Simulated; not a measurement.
## BaTiO3 (P4mm): from the cell to its phonons

Aim: the vibrations of BaTiO3 (P4mm), their spectra, and whether the structure is stable.

Program: an electronic-structure code. Level of theory: DFT LDA, scalar-relativistic, plane waves, PAW. Results are calculated unless marked as measured.

Experimental background.

“Bandgap Narrowing of BaTiO3-Based Ferroelectric Oxides through Cobalt Doping for Photovoltaic Applications” (2023, pmc:10745005) reports for BaTiO3, tetragonal perovskite, by powder XRD, Rietveld refinement (undoped calcined powder, 300 K): lattice constant a (a = b, x = 0) 3.9943 ± 0.001 Å.

“Soft Modes and Local Structural Transitions in Pb-free Ba(Ti0.8Zr0.2)O3-x(Ba0.7Ca0.3)TiO3 (x = 0.5): Pressure- and Temperature-dependent Raman Studies” (2013, arxiv:1305.1373) reports for BaTiO3, tetragonal perovskite, by Raman, 488 nm (bulk crystal, 300 K): Raman mode (narrow mode, interpreted as E (or coupled A1)) 512 cm⁻¹ [Lorentzian fit component of overlapping modes; tentative assignment; BTO sample not …].

The database entry behind the starting cell differs from later determinations by our own check (c/a about 0.6 % short), so it need not match the best structure at ambient conditions.

## (1) The structure

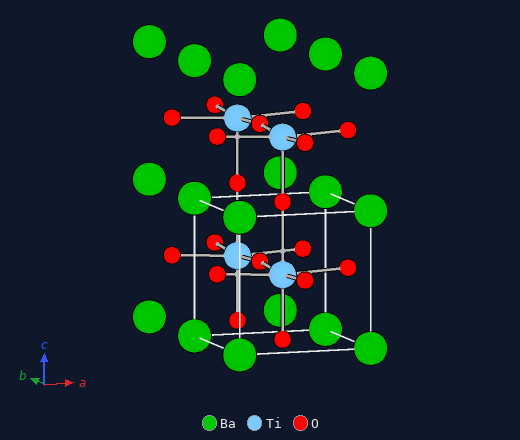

The cell as given, slightly off an axis (barium green, titanium blue, oxygen red). 1×2×2 cells are drawn. Some periodic images of atoms are drawn too.

Coordinates:

```cif
data_structure
_symmetry_space_group_name_H-M 'P 1'
_symmetry_Int_Tables_number 1
_cell_length_a 3.9998
_cell_length_b 3.9998
_cell_length_c 4.0180
_cell_angle_alpha 90.000
_cell_angle_beta 90.000
_cell_angle_gamma 90.000
_cell_volume 64.28
loop_
_atom_site_label
_atom_site_type_symbol
_atom_site_fract_x
_atom_site_fract_y
_atom_site_fract_z
_atom_site_occupancy
Ba1 Ba 0.00000 0.00000 0.00000 1
Ti2 Ti 0.50000 0.50000 0.49000 1
O3 O 0.50000 0.50000 0.01900 1
O4 O 0.50000 0.00000 0.51700 1
O5 O 0.00000 0.50000 0.51700 1
```

## (2) Coarse relaxation

A rough relaxation comes first, because large forces or stress need no tight tolerances yet.

input.yaml

```yaml
crystal:
  lattice:
    - [3.9998, 0.0, 0.0]
    - [0.0, 3.9998, 0.0]
    - [0.0, 0.0, 4.018]
  atoms:
    - { symbol: Ba, position: [0.0, 0.0, 0.0] }
    - { symbol: Ti, position: [0.5, 0.5, 0.49] }
    - { symbol: O, position: [0.5, 0.5, 0.019] }
    - { symbol: O, position: [0.5, 0.0, 0.517] }
    - { symbol: O, position: [0.0, 0.5, 0.517] }
kpoints:
  mp_grid: { grid: [6, 6, 6] }
hamiltonian:
  xc: lda
scf:
  occupations: { method: gaussian, width: 0.1 }
output:
  forces: true
  stress: true
  eigenvalues: true
relax:
  adjacent_minimum: "off"
  f_tol: 0.05
  max_steps: 80
  cell: { stress_tol: 0.5 }
```

Command:

```console
> dft run input.yaml --threads 4 --pin off --max-ram 15360MiB --backend cpu --events-out ev --progress --plain --runs-dir out
```

Numbers of over 12 decimals in the logs are rounded to 6 here.

The log of the run:

```text
The last accepted step is kept in <dir> (removed where the run ends without a failure and the disk answers)
Engine: dft, aarch64-unknown-linux-gnu
Pseudopotentials: kind: paw
Pseudopotential: Ba, paw, valence charge 10, recommended cutoff 420 eV (normal), Ba.paw
Pseudopotential: Ti, paw, valence charge 12, recommended cutoff 420 eV (normal), Ti.paw
[...]
cell:  # Å, volume = 61.3847 Å³
    - [3.927440, 0, -1.3448774987658761e-17]
    - [0, 3.927440, 0]
    - [-1.3509969973601901e-17, 0, 3.979617]
  atoms:
    - { symbol: Ba, position: [1.7755517940288926e-19, 0, 0.000909732] }
    - { symbol: Ti, position: [0.5, 0.5, 0.488200] }
    - { symbol: O, position: [0.5, 0.5, 0.022954] }
    - { symbol: O, position: [0.5, 0, 0.515468] }
    - { symbol: O, position: [-2.9891318365781215e-19, 0.5, 0.515468] }
[key lines of the parts left out:]
SCF converged after 6 iterations
Free energy (F): -9904.501878 eV
Fermi energy:    11.539629 eV
P = ⅓ Tr σ = -0.2736 GPa (-2.736 kbar)
```

Wall time 20 s (4 threads of Arm Neoverse V2, shared host); peak memory 0.44 GiB; 75 s of CPU time.

Relaxation path:

```tsv
step	energy less that of the first step (eV)	largest force component (eV/Å)	pressure (GPa)	volume (Å³)
1	0.0000	0.4298	-8.61	64.28
2	-0.1003	0.0938	1.13	60.91
3	-0.1000	0.0908	-0.05	61.31
4	-0.1004	0.0455	-0.13	61.33
5	-0.1007	0.0394	-0.01	61.29
6	-0.1008	0.0414	0.07	61.29
7	-0.1009	0.0374	0.10	61.30
8	-0.1008	0.0178	0.11	61.34
9	-0.1007	0.0098	0.03	61.38
10*	-0.0897	0.0097	-0.27	61.38
```

Relaxation steps marked * repeat the geometry before them on a plane-wave basis chosen anew for their cell, so energy and pressure can jump there.

The run keeps the 8 symmetry operations that it works with, so distortions that break them were not tested.

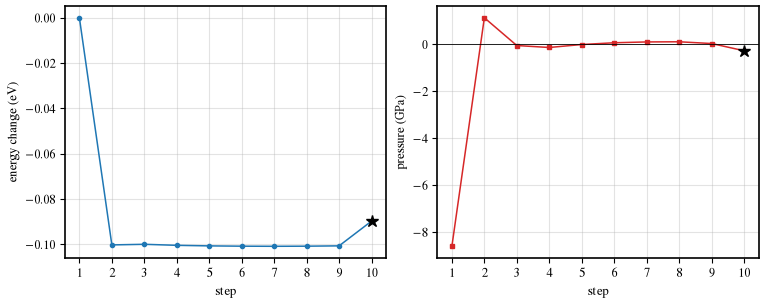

Energy and pressure along the relaxation. Stars mark steps on a basis chosen anew.

```tsv
conventional cell, symmetrised	before	after	change
a (Å)	4.000	3.927	-1.8 %
b (Å)	4.000	3.927	-1.8 %
c (Å)	4.018	3.980	-1.0 %
volume (Å³/atom)	12.86	12.28	-4.5 %
```

The atoms that moved most (Å, as changes of fractional coordinates times the final cell):

```tsv
atom	dx	dy	dz	length
O3	0.000	0.000	0.016	0.016
Ti2	0.000	0.000	-0.007	0.007
O4	0.000	0.000	-0.006	0.006
O5	0.000	0.000	-0.006	0.006
```

Final coordinates:

```xyz
5
Lattice="3.9274 0.0000 0.0000 0.0000 3.9274 0.0000 0.0000 0.0000 3.9796" Properties=species:S:1:pos:R:3 pbc="T T T"
Ba    0.0000    0.0000    0.0036
Ti    1.9637    1.9637    1.9428
O     1.9637    1.9637    0.0913
O     1.9637    0.0000    2.0514
O     0.0000    1.9637    2.0514
```

Numbers from this step:

```
pressure           : -0.2736 GPa
gap on the k-mesh  : 1.846 eV
volume per atom    : 12.28 Å³
direct gap on mesh : 2.105 eV
```

In this step the volume went from 12.86 to 12.28 Å³/atom.

## (3) Relaxation

The cell and atoms are relaxed, since residual forces and stress would shift the frequencies.

input.yaml

```yaml
crystal:
  lattice:
    - [3.9274399271, 0.0, 0.0]
    - [0.0, 3.9274399271, 0.0]
    - [0.0, 0.0, 3.9796171453]
  atoms:
    - { symbol: Ba, position: [0.0, 0.0, 0.0009097319] }
    - { symbol: Ti, position: [0.5, 0.5, 0.4881997867] }
    - { symbol: O, position: [0.5, 0.5, 0.0229535388] }
    - { symbol: O, position: [0.5, 0.0, 0.5154684713] }
    - { symbol: O, position: [0.0, 0.5, 0.5154684713] }
kpoints:
  mp_grid: { grid: [6, 6, 6] }
hamiltonian:
  xc: lda
scf:
  occupations: { method: gaussian, width: 0.02 }
output:
  forces: true
  stress: true
  eigenvalues: true
  write_density: true
  write_potential: true
  elf: true
  volumetric_format: npy
relax:
  adjacent_minimum: "off"
  f_tol: 0.005
  max_steps: 80
  cell: { stress_tol: 0.05 }
```

The log of the run:

```text
[...]
Crystal: 5 atoms, lattice volume = 61.385 Å³
Basis set: ecut = 420 eV, 1221 PW (Γ)
Bands: 25, of which v1, the nominal top of the filled ones, is band 20 counted from 1 (19 counted from 0)
Symmetry: 8 space group operations
[...]
k-points: 40 of 216 (time reversal used)
[...]
SCF iter   1: F=—  HF=-9904.544679 eV  |F-HF|=—  |Δ(HF+E_count)|=         —  Δρ=1.87e-2  dr2=2.07e-1  ethr=1.77e-3  ⟨swp⟩=6.6  Hψ=5101  notcnv=0
[...]
SCF iter   6: F=-9904.501878 eV  HF=-9904.501878 eV  |F-HF|=2.04e-8  |Δ(HF+E_count)|=   2.01e-7  Δρ=8.48e-6  dr2=3.36e-8  ethr=2.50e-10  ⟨swp⟩=13.5  Hψ=8516  notcnv=0
SCF 1 converged in 6 iterations: F = -9904.501878 eV  dr2 = 3.36e-8
  Residual-converged pass: ⟨swp⟩=1.0  Hψ=1160  notcnv=0  max |occ|·‖R‖ = 7.1e-9 eV (tolerance 1.0e-8 eV)  dr2=3.36e-8  dr2_onsite=2.21e-9  max |Δocc| = 0.0e0
[...]
relax step   1: F+E_penalty+E_count = -9904.50187825 eV  Δ(F+E_penalty+E_count) = +0.000e0 eV  max|allowed force component| = 9.665e-3 eV/Å  Δτ_max = 0.0000 Å  P = -0.274 GPa  Ω = 61.385 Å³  (6 SCF iters, dr2 threshold 1.00e-7 eV, accepted)
Crystal: 5 atoms, lattice volume = 61.282 Å³
Basis set: ecut = 420 eV, 1213 PW (Γ)
[...]
SCF iter   6: F=-9904.502470 eV  HF=-9904.502470 eV  |F-HF|=2.55e-11  |Δ(HF+E_count)|=  8.55e-11  Δρ=2.49e-7  dr2=3.40e-11  ethr=1.00e-12  ⟨swp⟩=5.5  Hψ=5403  notcnv=0
SCF 2 converged in 6 iterations: F = -9904.502470 eV  dr2 = 3.40e-11
relax step   2: F+E_penalty+E_count = -9904.50247039 eV  Δ(F+E_penalty+E_count) = -5.921e-4 eV  max|allowed force component| = 1.162e-2 eV/Å  Δτ_max = 0.0013 Å  P = +0.041 GPa  Ω = 61.282 Å³  energy of the carried Pulay correction = +5.023e-4 eV  (6 SCF iters, dr2 threshold 2.28e-7 eV, accepted)
Crystal: 5 atoms, lattice volume = 61.292 Å³
[...]
SCF iter   6: F=-9904.502419 eV  HF=-9904.502419 eV  |F-HF|=1.09e-11  |Δ(HF+E_count)|=  5.46e-12  Δρ=1.49e-7  dr2=1.05e-11  ethr=1.00e-12  ⟨swp⟩=5.1  Hψ=5272  notcnv=0
SCF 3 converged in 6 iterations: F = -9904.502419 eV  dr2 = 1.05e-11
relax step   3: F+E_penalty+E_count = -9904.50241935 eV  Δ(F+E_penalty+E_count) = +5.104e-5 eV  max|allowed force component| = 8.109e-3 eV/Å  Δτ_max = 0.0011 Å  P = +0.010 GPa  Ω = 61.292 Å³  energy of the carried Pulay correction = +4.509e-4 eV  (6 SCF iters, accepted)
[...]
relax step   4: F+E_penalty+E_count = -9904.50241301 eV  Δ(F+E_penalty+E_count) = +6.335e-6 eV  max|allowed force component| = 7.061e-3 eV/Å  Δτ_max = 0.0007 Å  P = -0.001 GPa  Ω = 61.295 Å³  energy of the carried Pulay correction = +4.404e-4 eV  (6 SCF iters, accepted)
[...]
relax step   5: F+E_penalty+E_count = -9904.50246144 eV  Δ(F+E_penalty+E_count) = -4.843e-5 eV  max|allowed force component| = 1.756e-2 eV/Å  Δτ_max = 0.0026 Å  P = -0.050 GPa  Ω = 61.282 Å³  energy of the carried Pulay correction = +5.003e-4 eV  (6 SCF iters, dr2 threshold 3.12e-9 eV, rejected (line search))
[...]
relax step   6: F+E_penalty+E_count = -9904.50248051 eV  Δ(F+E_penalty+E_count) = -6.750e-5 eV  max|allowed force component| = 2.114e-3 eV/Å  Δτ_max = 0.0013 Å  P = -0.006 GPa  Ω = 61.283 Å³  energy of the carried Pulay correction = +4.982e-4 eV  (7 SCF iters, accepted)
[...]
SCF iter   8: F=-9904.502001 eV  HF=-9904.502001 eV  |F-HF|=3.64e-12  |Δ(HF+E_count)|=  3.64e-12  Δρ=1.67e-10  dr2=8.15e-18  ethr=1.00e-12  ⟨swp⟩=3.6  Hψ=2960  notcnv=0
SCF 7 converged in 8 iterations: F = -9904.502001 eV  dr2 = 8.15e-18
relax step   7: F+E_penalty+E_count = -9904.50200092 eV  Δ(F+E_penalty+E_count) = +4.796e-4 eV  max|allowed force component| = 2.102e-3 eV/Å  Δτ_max = 0.0000 Å  P = -0.020 GPa  Ω = 61.283 Å³  stress off target by 3.27e-2 GPa  SCF on the basis re-selected at this cell (its energy is not comparable with the rows above)  (8 SCF iters)
[...]
SCF converged after 8 iterations
Free energy (F): -9904.502001 eV
[...]
Internal energy: -9904.502001 eV  (E = F + TS)
E sigma→0 (E₀):  -9904.502001 eV
Fermi energy:    11.561391 eV
[...]
--- Forces (eV/Å), atoms counted from 1 ---
  atom   1  Ba     0.00000000    -0.00000000     0.00021043
  atom   2  Ti     0.00000000    -0.00000000    -0.00009995
  atom   3  O     -0.00000000    -0.00000000     0.00209612
  atom   4  O      0.00000000     0.00000000    -0.00111717
  atom   5  O     -0.00000000    -0.00000000    -0.00111717
  max |Σ_I F_I| component: 2.77e-5 eV/Å
--- Stress (GPa, compression-positive) ---
       -0.013187      -0.000000      -0.000000
       -0.000000      -0.013187      -0.000000
       -0.000000      -0.000000      -0.032697
  P = ⅓ Tr σ = -0.0197 GPa (-0.197 kbar)
--- Band table (eV; the first three rows and the last of 40) ---
  k-point 0: bands = [... 16 lower, 9.3464, 10.3673, 10.3864, 10.3864, 12.4857, 12.7426, 12.7426, 15.0768, ... 1 higher]
  k-point 1: bands = [... 16 lower, 9.1139, 9.7929, 10.2703, 10.2703, 12.5200, 13.2066, 13.2066, 15.0787, ... 1 higher]
  k-point 2: bands = [... 16 lower, 8.7134, 8.9646, 10.0585, 10.0585, 12.5909, 14.0261, 14.0261, 15.0812, ... 1 higher]
  k-point 39: bands = [... 16 lower, 8.2757, 10.5040, 10.5040, 10.6371, 15.1213, 15.1213, 15.1501, 17.4525, ... 1 higher]
--- Relaxed structure (6 steps of the walk, 5 accepted, 1 SCFs on fresh bases) ---
[...]
cell:  # Å, volume = 61.2828 Å³
    - [3.926109, 0, 0]
    - [0, 3.926109, 0.0]
    - [0, 0.0, 3.975702]
  atoms:
    - { symbol: Ba, position: [0, 0, 0.000956075] }
    - { symbol: Ti, position: [0.5, 0.5, 0.488479] }
    - { symbol: O, position: [0.5, 0.5, 0.022395] }
    - { symbol: O, position: [0.5, 0, 0.515585] }
    - { symbol: O, position: [0, 0.5, 0.515585] }
```

Run time: 15 s. Hardware: 4 threads; peak memory 0.45 GiB.

Little changed from the start: no atom moved by 0.005 Å and no cell edge by 0.1 %.

Numbers from this step:

| Item | Value |
| --- | --- |
| pressure | -0.01969 GPa |
| gap on the k-mesh | 1.849 eV |
| volume per atom | 12.26 Å³ |
| direct gap on mesh | 2.099 eV |

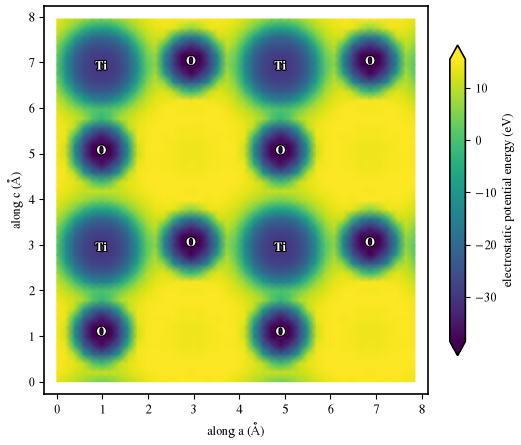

Electrostatic potential energy in the ac plane at fractional y = 0.500, with atoms of Ti and O within 0.2 Å of it. With pseudopotentials it is smooth inside the atoms' cores, unlike the true potential. The map starts off the cell's origin, so that atoms lie inside it.

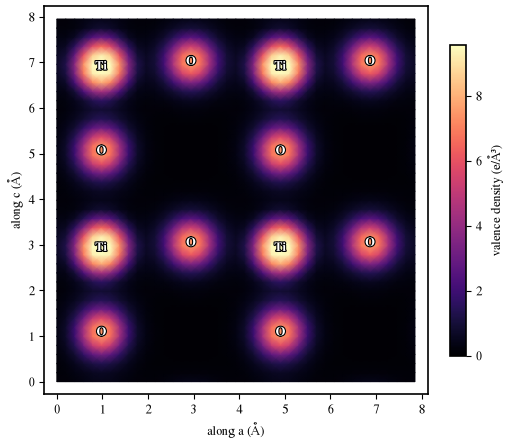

Valence density in the ac plane at fractional y = 0.500, with atoms of Ti and O within 0.2 Å of it. It is the smooth field of the valence electrons, not physical close to the nuclei. The map starts off the cell's origin, so that atoms lie inside it.

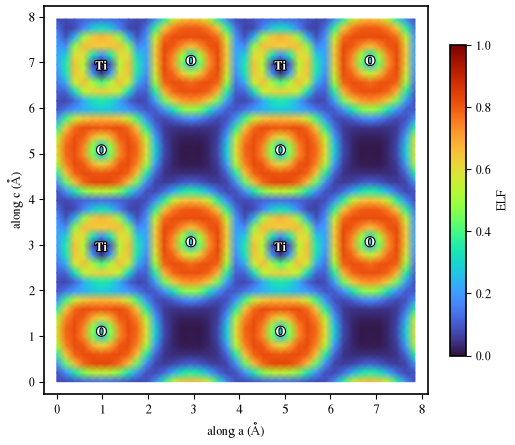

ELF in the ac plane at fractional y = 0.500, with atoms of Ti and O within 0.2 Å of it. It is the smooth field of the valence electrons, not physical close to the nuclei. The map starts off the cell's origin, so that atoms lie inside it.

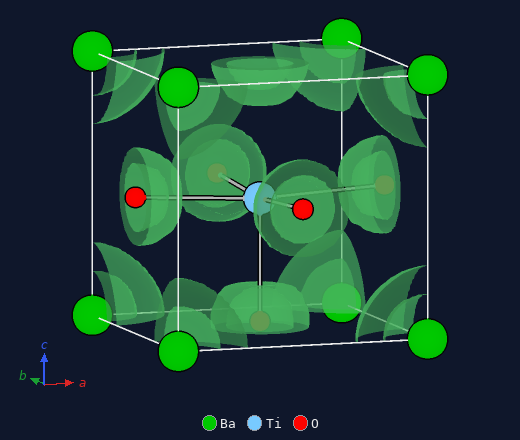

Surface of ELF = 0.8.

In this step the volume went from 12.28 to 12.26 Å³/atom.

## (4) Tight relaxation

Phonons need a cell at rest on their own settings, so the relaxation is repeated with tight tolerances on forces and stress, using the mesh and the filling of the phonon run that follows.

input.yaml

```yaml
crystal:
  lattice:
    - [3.9261091522, 0.0, 0.0]
    - [0.0, 3.9261091522, 0.0]
    - [0.0, 0.0, 3.9757021737]
  atoms:
    - { symbol: Ba, position: [0.0, 0.0, 0.0009560749] }
    - { symbol: Ti, position: [0.5, 0.5, 0.4884789036] }
    - { symbol: O, position: [0.5, 0.5, 0.0223950773] }
    - { symbol: O, position: [0.5, 0.0, 0.5155849721] }
    - { symbol: O, position: [0.0, 0.5, 0.5155849721] }
kpoints:
  mp_grid: { grid: [6, 6, 6] }
hamiltonian:
  xc: lda
scf:
  occupations: { method: fixed }
output:
  forces: true
  stress: true
  eigenvalues: true
relax:
  adjacent_minimum: "off"
  f_tol: 0.001
  max_steps: 60
  cell: { stress_tol: 0.01 }
```

The log of the run:

```text
[...]
Crystal: 5 atoms, lattice volume = 61.283 Å³
Basis set: ecut = 420 eV, 1213 PW (Γ)
Bands: 25, of which v1, the nominal top of the filled ones, is band 20 counted from 1 (19 counted from 0)
Symmetry: 8 space group operations
[...]
k-points: 40 of 216 (time reversal used)
[...]
cell:  # Å, volume = 61.2740 Å³
    - [3.926217, 0, -1.4256197249486225e-19]
    - [0, 3.926217, 0]
    - [-1.4436275762154635e-19, 0, 3.974912]
  atoms:
    - { symbol: Ba, position: [0, 0, 0.00102181] }
    - { symbol: Ti, position: [0.5, 0.5, 0.488592] }
    - { symbol: O, position: [0.5, 0.5, 0.022352] }
    - { symbol: O, position: [0.5, 0, 0.515517] }
    - { symbol: O, position: [0, 0.5, 0.515517] }
[key lines of the parts left out:]
SCF converged after 5 iterations
Free energy (F): -9904.502026 eV
Fermi energy:    10.638518 eV
P = ⅓ Tr σ = -0.0023 GPa (-0.023 kbar)
```

Run time: 12 s. Hardware: 4 threads; peak memory 0.43 GiB.

Little changed from the start: no atom moved by 0.005 Å and no cell edge by 0.1 %.

Numbers from this step:

```
pressure           : -0.002269 GPa
volume per atom    : 12.25 Å³
direct gap on mesh : 2.097 eV
```

The largest force component left is 0.78 meV/Å and the pressure is -0.002 GPa, within the tolerances set. The cell now holds 12.25 Å³/atom.

[end of part 1 of 2]

[Logs are printed without paths, hosts, clocks, repeated set-up lines and the standing remarks that a program may print on its own settings, such as how far it seeks lower states.]

[Hosts, paths, dates, database ids (printed as entryN), source tags and the programs' standing remarks are cut or masked in the printed files.]
